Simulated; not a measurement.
BeB₂

```cif
data_structure
_symmetry_space_group_name_H-M 'P 1'
_symmetry_Int_Tables_number 1
_cell_length_a 2.9748
_cell_length_b 2.9748
_cell_length_c 3.1861
_cell_angle_alpha 90.000
_cell_angle_beta 90.000
_cell_angle_gamma 120.000
_cell_volume 24.42
loop_
_atom_site_label
_atom_site_type_symbol
_atom_site_fract_x
_atom_site_fract_y
_atom_site_fract_z
_atom_site_occupancy
Be1 Be 0.00000 0.00000 0.00000 1
B1 B 0.33333 0.66667 0.50000 1
B2 B 0.66667 0.33333 0.50000 1
```

Space group P6/mmm; a structure from a database of computed crystals, not necessarily the ambient phase; computed pressure about −20 GPa in this cell.

All numbers below come from an electronic-structure code, DFT PBE+D3(BJ), scalar-relativistic, plane waves, PAW.

The density is the valence pseudo-density of a PAW calculation; it isn't the true density close to the nuclei.

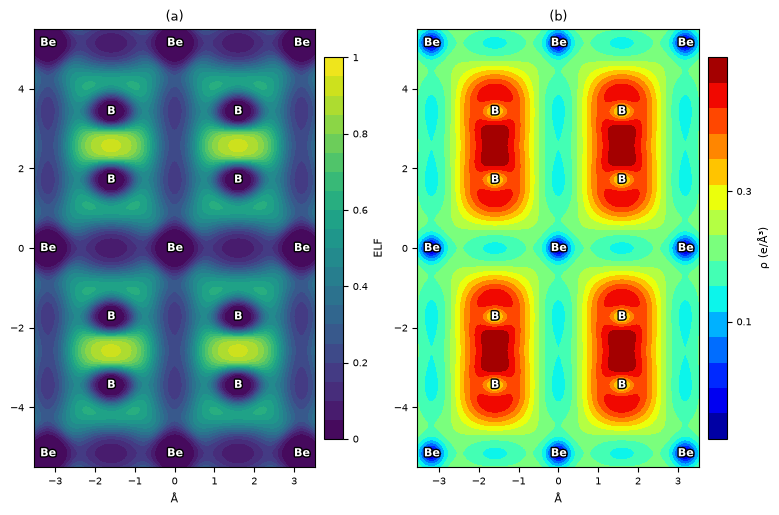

Figure 1. (a) electron localisation function; (b) valence charge density (pseudo) on the (110) plane of the conventional cell.

> Interpret the plot.

- The plane passes through Be and B nuclei.
- B–B (1.72 Å): the density is about 0.89 e/Å³ at the midpoint; the ELF peaks at about 0.90 between the atoms.
- Be–B (2.34 Å): the density is about 0.27 e/Å³ at the midpoint; the ELF peaks at about 0.60 in the valence shell of B, 0.9 Å from its nucleus, and is about 0.55 at the midpoint.
- Between the atoms the lowest density in this plane is 0.13 e/Å³.

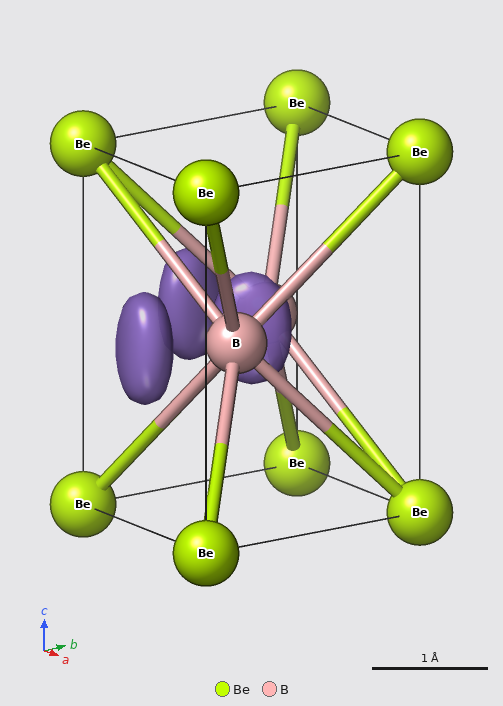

Figure 2. Isosurface of the ELF at 0.85 (purple), seen slightly off an axis. Core shells and regions of very low density are left out. Sticks mark near contacts.

> Describe the localisation domains.

At this value the surface marks out three regions between bonded B–B atoms, counted in one cell of 3 atoms. Any copies at cell faces, edges or corners count once.

> Metal or insulator at this level of theory?

It is gapless in this calculation (a metal or semimetal).

Timing: the PBE+D3(BJ) single point behind this (3 atoms in its input) needed 3.4 s of wall time on one thread of Arm Neoverse V2, with a peak memory of 0.33 GiB. Command: `dft run input.yaml --threads 1 --pin off --max-ram 2048MiB --backend cpu --events-out ev --progress --plain --runs-dir out`. The host was shared with other jobs. The program was a development build.
